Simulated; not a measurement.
# C3H7ClSi: a spread of methods and bases

How do the results and run time of C3H7ClSi respond when the settings are drawn wide?

Program: an electronic-structure code, Gaussian basis. Level of theory: the settings change from run to run. These are calculated values, not measurements.

### 1 The relaxed structure

An earlier PBE0-D4 in a triple-zeta def2 set relaxation fixed the geometry.

SMILES `ClC[SiH]1CC1`, 12 atoms, charge 0, spin multiplicity 1.

Atoms are counted from 1 here; the program's logs count them from 0.

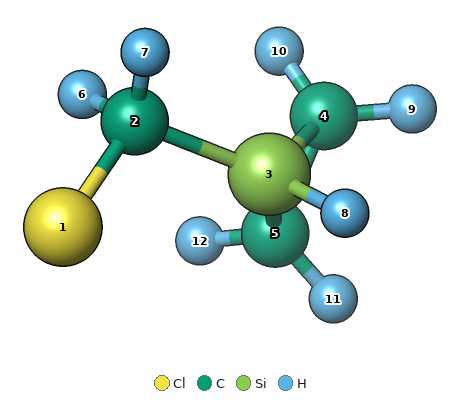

The structure; chlorine yellow, carbon teal, silicon green, hydrogen blue; atoms are numbered from 1 in the order of the file.

### 2 PBE/def2-TZVP

This run has density fitting with def2-universal-jkfit, D3(BJ) with three-body dispersion.

in.yaml reads:

```yaml
crystal:
  periodic: [false, false, false]
  atoms:
    - {symbol: Cl, position_ang: [-2.704905, 0.553087, 1.400367]}
    - {symbol: C, position_ang: [-0.923705, 0.421004, 1.504996]}
    - {symbol: Si, position_ang: [-0.263573, -0.640977, 0.110183]}
    - {symbol: C, position_ang: [1.419540, -0.274019, -0.550516]}
    - {symbol: C, position_ang: [0.244459, 0.165599, -1.461274]}
    - {symbol: H, position_ang: [-0.512823, 1.429495, 1.448030]}
    - {symbol: H, position_ang: [-0.689336, 0.009161, 2.486767]}
    - {symbol: H, position_ang: [-0.782851, -2.023638, 0.108801]}
    - {symbol: H, position_ang: [2.036548, -1.085345, -0.923235]}
    - {symbol: H, position_ang: [2.009843, 0.525281, -0.113216]}
    - {symbol: H, position_ang: [0.139059, -0.370791, -2.398553]}
    - {symbol: H, position_ang: [0.104545, 1.235842, -1.578248]}
basis:
  gaussian: {orbitals: def2-TZVP, fitting: {mean_field: def2-universal-jkfit}}
hamiltonian: {xc: {name: PBE}, dispersion: d3bjatm}
```

On the command line:

```bash
$ dft run in.yaml --threads 4 --pin off --events-out ev --progress --plain --max-ram 10444MiB
```

Log:

```text
Functional definition: PBE
  name "PBE"
  cite "Perdew, Burke & Ernzerhof, Phys. Rev. Lett. 77, 3865 (1996) doi:10.1103/PhysRevLett.77.3865"
  parent pbe
  parameter kappa = 0.804
  parameter beta = 0.06672455060314922
  exchange = pbe_x(kappa = kappa, mu = beta*pi^2/3)
  correlation = pbe_c(beta = beta)
607 factors; integrals over basis functions are off by at most 5.7e-1 eV
mean field evaluation 1: about -23593.2941 eV, gradient 9.0e1 eV
mean field evaluation 2: about -23539.1828 eV, gradient 1.5e2 eV
mean field evaluation 4: about -23611.9056 eV, gradient 1.8e1 eV
mean field evaluation 8: about -23612.7157 eV, gradient 2.9e-1 eV
mean field evaluation 16: about -23612.7160 eV, gradient 4.8e-5 eV
mean field -23612.71595668 eV, -867.7513061342 hartree, gradient 4.8e-5 eV, S^2 0.000000; 0 other end points of the search recorded, 0 dependent functions left out
reference -23612.71600152 eV, -867.7513077820 hartree; 28, 28 occupied and 181, 181 virtual orbitals, 607 factors
Total energy: -23612.99745334 eV, -867.7616509459 hartree
```

It took 0.6 s on 4 threads of AMD EPYC 9R45, shared host; peak memory 0.57 GiB.

### 3 revPBE/6-31G

This run has density fitting with def2-universal-jkfit, a grid of angular degree 47, a point charge of 0.50 e beside it, D3(BJ) with three-body dispersion.

Edit in.yaml of step 2 so:

```diff
@@ -16,3 +16,3 @@
 basis:
-  gaussian: {orbitals: def2-TZVP, fitting: {mean_field: def2-universal-jkfit}}
-hamiltonian: {xc: {name: PBE}, dispersion: d3bjatm}
+  gaussian: {orbitals: 6-31G, fitting: {mean_field: def2-universal-jkfit}, final_grid: {core_spheres: 20, valence_spheres: 16, degree: 47}, point_charges: [{charge: 0.50, position_ang: [5.633, 0.409, -0.760]}]}
+hamiltonian: {xc: {name: revPBE}, dispersion: d3bjatm}
```

Launched as before.

Log:

```text
Functional definition: revPBE
  name "revPBE"
  cite "Zhang & Yang, Phys. Rev. Lett. 80, 890 (1998) doi:10.1103/PhysRevLett.80.890"
  cite "Perdew, Burke & Ernzerhof, Phys. Rev. Lett. 77, 3865 (1996) doi:10.1103/PhysRevLett.77.3865"
  parameter kappa = 1.245
  parameter beta = 0.06672455060314922
  exchange = pbe_x(kappa = kappa, mu = beta*pi^2/3)
  correlation = pbe_c(beta = beta)
607 factors; integrals over basis functions are off by at most 7.0e-2 eV
mean field evaluation 1: about -23605.6071 eV, gradient 6.5e1 eV
mean field evaluation 2: about -23584.4773 eV, gradient 1.0e2 eV
mean field evaluation 4: about -23616.3533 eV, gradient 7.8e0 eV
mean field evaluation 8: about -23616.5169 eV, gradient 8.2e-2 eV
mean field -23616.51694018 eV, -867.8909897014 hartree, gradient 8.0e-5 eV, S^2 0.000000; 0 other end points of the search recorded, 0 dependent functions left out
reference -23616.51698191 eV, -867.8909912352 hartree; 28, 28 occupied and 39, 39 virtual orbitals, 607 factors
Total energy: -23617.21338041 eV, -867.9165834080 hartree
```

Run time: 0.35 s. Hardware: 4 threads of AMD EPYC 9R45, shared host; peak memory 0.57 GiB.

### 4 wPBEh/def2-SVPD

Set apart from the defaults: unrestricted orbitals, atoms shaken by 0.03 Å.

in.yaml reads:

```yaml
crystal:
  periodic: [false, false, false]
  atoms:
    - {symbol: Cl, position_ang: [-2.673434, 0.563476, 1.353549]}
    - {symbol: C, position_ang: [-0.880640, 0.404135, 1.487179]}
    - {symbol: Si, position_ang: [-0.281413, -0.590782, 0.160696]}
    - {symbol: C, position_ang: [1.449159, -0.294404, -0.551514]}
    - {symbol: C, position_ang: [0.197501, 0.153787, -1.472290]}
    - {symbol: H, position_ang: [-0.528331, 1.446759, 1.469380]}
    - {symbol: H, position_ang: [-0.646518, 0.028093, 2.471013]}
    - {symbol: H, position_ang: [-0.772830, -2.025534, 0.104656]}
    - {symbol: H, position_ang: [2.040444, -1.124847, -0.905811]}
    - {symbol: H, position_ang: [2.016858, 0.507057, -0.138446]}
    - {symbol: H, position_ang: [0.125041, -0.391382, -2.386193]}
    - {symbol: H, position_ang: [0.093069, 1.209200, -1.576085]}
basis:
  gaussian: {orbitals: def2-SVPD}
magnetization: {spin_polarized: true, initial_magnetization: 0}
hamiltonian: {xc: {name: wPBEh}}
output: {forces: true}
```

Launched as before.

Log, shortened:

```text
Functional definition: wPBEh
  name "wPBEh"
  cite "Heyd, Scuseria & Ernzerhof, J. Chem. Phys. 118, 8207 (2003) doi:10.1063/1.1564060"
  cite "Krukau, Vydrov, Izmaylov & Scuseria, J. Chem. Phys. 125, 224106 (2006) doi:10.1063/1.2404663"
  cite "Heyd & Scuseria, J. Chem. Phys. 120, 7274 (2004) doi:10.1063/1.1668634"
  cite "Ernzerhof & Perdew, J. Chem. Phys. 109, 3313 (1998) doi:10.1063/1.476928"
  cite "Perdew, Burke & Ernzerhof, Phys. Rev. Lett. 77, 3865 (1996) doi:10.1103/PhysRevLett.77.3865"
  parent pbe
[...]
1486 factors; their error is unknown
197 factors; integrals over basis functions are off by at most 5.6e-7 eV
[...]
mean field -23605.72308869 eV, -867.4943229754 hartree, gradient 1.0e-5 eV, S^2 0.000000; 0 other end points of the search recorded, 0 dependent functions left out
[...]
Atom 2 at    -0.281413    -0.590782     0.160696 Å, force     1.501446    -2.346879    -2.684181 eV/Å
Atom 3 at     1.449159    -0.294404    -0.551514 Å, force    -2.329855     0.033017    -0.432797 eV/Å
Atom 4 at     0.197501     0.153787    -1.472290 Å, force     1.306454    -0.791947     1.781808 eV/Å
Atom 5 at    -0.528331     1.446759     1.469380 Å, force     0.256906    -0.149094    -0.149749 eV/Å
Atom 6 at    -0.646518     0.028093     2.471013 Å, force     0.014147    -0.368053     0.636387 eV/Å
Atom 7 at    -0.772830    -2.025534     0.104656 Å, force     0.088417     0.589357     0.194829 eV/Å
Atom 8 at     2.040444    -1.124847    -0.905811 Å, force     0.207455    -0.346492    -0.167016 eV/Å
Atom 9 at     2.016858     0.507057    -0.138446 Å, force     0.644140     0.776928     0.310337 eV/Å
Atom 10 at     0.125041    -0.391382    -2.386193 Å, force    -0.281211    -0.458424    -0.795569 eV/Å
Atom 11 at     0.093069     1.209200    -1.576085 Å, force    -0.065357     1.033386    -0.239163 eV/Å
Dipole moment:     0.312721     0.067025     0.118959 e Å
```

Run time: 1.9 s. Hardware: 4 threads of AMD EPYC 9R45, shared host; peak memory 0.66 GiB.

Largest force 3.869 eV/Å, dipole 1.64 D, ⟨S²⟩ 0.000.

### 5 HF/aug-pcseg-2

Options: charge +1, multiplicity 2.

in.yaml reads:

```yaml
crystal:
  periodic: [false, false, false]
  atoms:
    - {symbol: Cl, position_ang: [-2.704905, 0.553087, 1.400367]}
    - {symbol: C, position_ang: [-0.923705, 0.421004, 1.504996]}
    - {symbol: Si, position_ang: [-0.263573, -0.640977, 0.110183]}
    - {symbol: C, position_ang: [1.419540, -0.274019, -0.550516]}
    - {symbol: C, position_ang: [0.244459, 0.165599, -1.461274]}
    - {symbol: H, position_ang: [-0.512823, 1.429495, 1.448030]}
    - {symbol: H, position_ang: [-0.689336, 0.009161, 2.486767]}
    - {symbol: H, position_ang: [-0.782851, -2.023638, 0.108801]}
    - {symbol: H, position_ang: [2.036548, -1.085345, -0.923235]}
    - {symbol: H, position_ang: [2.009843, 0.525281, -0.113216]}
    - {symbol: H, position_ang: [0.139059, -0.370791, -2.398553]}
    - {symbol: H, position_ang: [0.104545, 1.235842, -1.578248]}
basis:
  gaussian: {orbitals: aug-pcseg-2}
total_charge: 1
magnetization: {spin_polarized: true, initial_magnetization: 1}
hamiltonian: {xc: {name: HF}}
output: {forces: true}
```

Launched as before.

Log, shortened:

```text
Functional definition: HF
  name "HF"
  cite "Fock, Z. Phys. 61, 126 (1930) doi:10.1007/BF01340294"
  parent pbe
[...]
2045 factors; their error is unknown
[...]
mean field -23560.41306098 eV, -865.8292101693 hartree, gradient 3.0e-6 eV, S^2 0.763317; 1 other end points of the search recorded, 0 dependent functions left out
[...]
reference -23560.41306098 eV, -865.8292101693 hartree; 28, 27 occupied and 371, 372 virtual orbitals, 2045 factors
Total energy: -23560.41306098 eV, -865.8292101693 hartree
Atom 0 at    -2.704905     0.553087     1.400367 Å, force     0.255631    -0.185725    -0.266479 eV/Å
Atom 1 at    -0.923705     0.421004     1.504996 Å, force     0.340244     0.385537     0.302084 eV/Å
Atom 2 at    -0.263573    -0.640977     0.110183 Å, force    -3.857587    -1.548158     3.075060 eV/Å
Atom 3 at     1.419540    -0.274019    -0.550516 Å, force     1.206709     2.068339    -4.130993 eV/Å
Atom 4 at     0.244459     0.165599    -1.461274 Å, force     3.779840     0.448351    -0.842363 eV/Å
Atom 5 at    -0.512823     1.429495     1.448030 Å, force    -0.138351    -0.330723     0.091757 eV/Å
Atom 6 at    -0.689336     0.009161     2.486767 Å, force     0.024603     0.076813    -0.368265 eV/Å
Atom 7 at    -0.782851    -2.023638     0.108801 Å, force     0.323634     0.329706    -0.163100 eV/Å
Atom 8 at     2.036548    -1.085345    -0.923235 Å, force    -0.615279    -0.310086     0.494584 eV/Å
Atom 9 at     2.009843     0.525281    -0.113216 Å, force    -0.628440    -0.256981     0.549836 eV/Å
Atom 10 at     0.139059    -0.370791    -2.398553 Å, force    -0.337951    -0.376929     0.602960 eV/Å
Atom 11 at     0.104545     1.235842    -1.578248 Å, force    -0.353052    -0.300142     0.654919 eV/Å
Dipole moment:     1.246895    -0.261955    -0.596598 e Å
```

It took 28 s on 4 threads of AMD EPYC 9R45, shared host; peak memory 2.9 GiB.

Largest force 5.170 eV/Å, ⟨S²⟩ 0.763.

### 6 r2SCAN0/cc-pVTZ-DK

This run has density fitting with cc-pVTZ-jkfit.

Edit in.yaml of step 5 so:

```diff
@@ -16,6 +16,3 @@
 basis:
-  gaussian: {orbitals: aug-pcseg-2}
-total_charge: 1
-magnetization: {spin_polarized: true, initial_magnetization: 1}
-hamiltonian: {xc: {name: HF}}
-output: {forces: true}
+  gaussian: {orbitals: cc-pVTZ-DK, fitting: {mean_field: cc-pVTZ-jkfit}}
+hamiltonian: {xc: {name: r2SCAN0}}
```

The command is unchanged.

Log, shortened:

```text
Functional definition: r2SCAN0
  name "r2SCAN0"
  cite "Bursch, Neugebauer, Ehlert & Grimme, J. Chem. Phys. 156, 134105 (2022) doi:10.1063/5.0086040"
  cite "Furness, Kaplan, Ning, Perdew & Sun, J. Phys. Chem. Lett. 11, 8208 (2020) doi:10.1021/acs.jpclett.0c02405"
  cite "Furness, Kaplan, Ning, Perdew & Sun, J. Phys. Chem. Lett. 11, 9248 (2020) doi:10.1021/acs.jpclett.0c03077"
  parent r2scan
[...]
689 factors; integrals over basis functions are off by at most 7.3e-1 eV
[...]
mean field -23678.81499423 eV, -870.1804009606 hartree, gradient 1.7e-5 eV, S^2 0.000000; 0 other end points of the search recorded, 0 dependent functions left out
reference -23678.81500396 eV, -870.1804013184 hartree; 28, 28 occupied and 228, 228 virtual orbitals, 689 factors
Total energy: -23678.81500396 eV, -870.1804013184 hartree
Relativity: scalar
```

It took 1.4 s on 4 threads of AMD EPYC 9R45, shared host; peak memory 0.57 GiB.

### 7 rPW86-PBE/def2-TZVP

Set apart from the defaults: high accuracy.

Edit in.yaml of step 6 so:

```diff
@@ -16,3 +16,5 @@
 basis:
-  gaussian: {orbitals: cc-pVTZ-DK, fitting: {mean_field: cc-pVTZ-jkfit}}
-hamiltonian: {xc: {name: r2SCAN0}}
+  gaussian: {orbitals: def2-TZVP}
+hamiltonian: {xc: {name: rPW86-PBE}}
+accuracy: high
+output: {forces: true}
```

Launched as before.

Log, shortened:

```text
Functional definition: rPW86-PBE
  name "rPW86-PBE"
  cite "Murray, Lee & Langreth, J. Chem. Theory Comput. 5, 2754 (2009) doi:10.1021/ct900365q"
  cite "Perdew, Burke & Ernzerhof, Phys. Rev. Lett. 77, 3865 (1996) doi:10.1103/PhysRevLett.77.3865"
  parent pbe
[...]
3838 factors; integrals over basis functions are off by at most 3.5e-8 eV
[...]
mean field -23652.39485459 eV, -869.2094787371 hartree, gradient 5.9e-8 eV, S^2 0.000000; 0 other end points of the search recorded, 0 dependent functions left out
[...]
reference -23652.39486970 eV, -869.2094792925 hartree; 28, 28 occupied and 181, 181 virtual orbitals, 3838 factors
Total energy: -23652.39486970 eV, -869.2094792925 hartree
Atom 0 at    -2.704905     0.553087     1.400367 Å, force    -0.672639     0.071299    -0.001289 eV/Å
Atom 1 at    -0.923705     0.421004     1.504996 Å, force     0.383934     0.012830     0.105499 eV/Å
Atom 2 at    -0.263573    -0.640977     0.110183 Å, force    -0.195097    -0.268989     0.176569 eV/Å
Atom 3 at     1.419540    -0.274019    -0.550516 Å, force     0.346833    -0.022612     0.021626 eV/Å
Atom 4 at     0.244459     0.165599    -1.461274 Å, force    -0.085485     0.134125    -0.295548 eV/Å
Atom 5 at    -0.512823     1.429495     1.448030 Å, force     0.068261     0.118529     0.014375 eV/Å
Atom 6 at    -0.689336     0.009161     2.486767 Å, force     0.043561    -0.033823     0.124112 eV/Å
Atom 7 at    -0.782851    -2.023638     0.108801 Å, force    -0.025991    -0.080369    -0.005270 eV/Å
Atom 8 at     2.036548    -1.085345    -0.923235 Å, force     0.092466    -0.086234    -0.033276 eV/Å
Atom 9 at     2.009843     0.525281    -0.113216 Å, force     0.089056     0.077962     0.051916 eV/Å
Atom 10 at     0.139059    -0.370791    -2.398553 Å, force    -0.020512    -0.044781    -0.121403 eV/Å
Atom 11 at     0.104545     1.235842    -1.578248 Å, force    -0.024386     0.122065    -0.037311 eV/Å
Dipole moment:     0.339770     0.021096     0.039465 e Å
```

It took 7 s on 4 threads of AMD EPYC 9R45, shared host; peak memory 1.2 GiB.

Largest force 0.676 eV/Å, dipole 1.65 D.

[end of part 1 of 2]
